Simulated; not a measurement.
# Relaxation around As on the F site in LiF

As on the F site in LiF, a crystal with space group Fm3̄m: charge state +1, in a supercell of 54 atoms whose total spin moment was set to 1 μB. The atoms were relaxed with PBEsol.

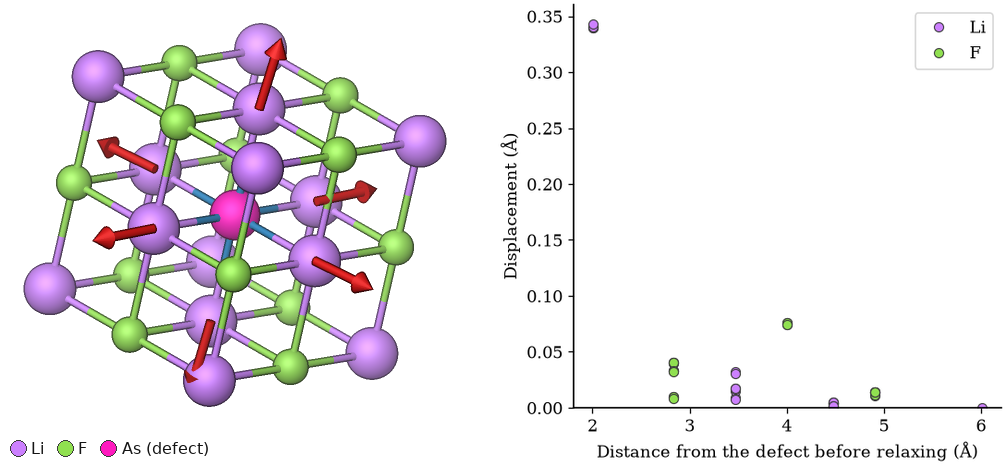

Left: the surroundings of the defect before relaxing, with arrows 4 times as long as the displacements. Right: how far each other atom moves.

The nearest neighbours of the As atom are six Li. Their distance from it grows from 2.00 to 2.34 Å on average. The largest displacement of another atom is 0.34 Å; beyond 4.2 Å, half the shortest distance between a defect and its periodic image, no atom moves by more than 0.02 Å.

Cost of the run (relaxation of atoms, PBEsol, spin-polarised, Li27AsF26, 54 atoms, charge +1, k-mesh 1×1×1, cutoff 420 eV): 78 s of wall time on 4 threads of Arm Neoverse V2, shared host.
